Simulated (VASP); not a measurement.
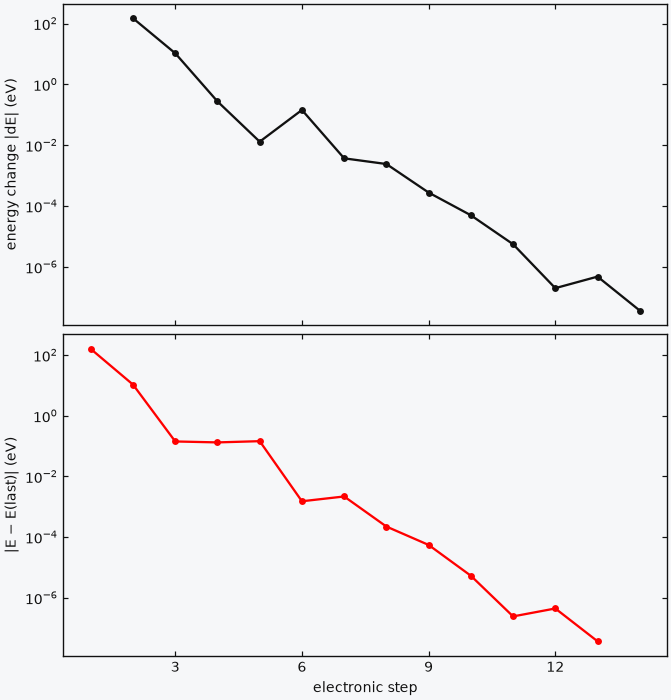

The plot shows the electronic steps of a calculation: energy change |dE|, distance of the free energy from its last value.

TePb (2 atoms in the cell), run with VASP.

INCAR
```
ENCUT = 520.000000
SIGMA = 0.020000
EDIFF = 1.00e-07
GGA = PE
PREC = Accurate
IBRION = -1
ISIF = 2
ISMEAR = -1
NBANDS = 17
NSW = 0
LCHARG = .FALSE.
LWAVE = .FALSE.
LREAL = .FALSE.
LASPH = .FALSE.
NELM = 69
```

KPOINTS
```
KPOINTS created by Atomic Simulation Environment
0
Gamma
8 8 8
0 0 0
```

POSCAR
```
Te Pb
 1.0000000000000000
     0.0000000000000000    3.2678555507999998    3.3230823096000002
     3.2678555507999998    0.0000000000000000    3.3230823096000002
     3.2678555507999998    3.2678555507999998    0.0000000000000000
 Te  Pb
   1   1
Cartesian
  3.2678555507999993  3.2678555507999993  3.3230823095999997
  0.0000000000000000  0.0000000000000000  0.0000000000000000
```

Did the calculation converge?

Converged, in 14 steps. The energy change falls unevenly and jumps up by a factor of two or more twice on the way down. The jump at step 6 comes where the charge density, held fixed for the first 5 steps, starts to be updated.

Run time: the VASP run behind this (2 atoms in its input) needed 80 s of wall time on one MPI rank of Intel Xeon Platinum 8488C. Launch command: `mpirun -np 1 vasp_std`. The host was shared with other jobs.
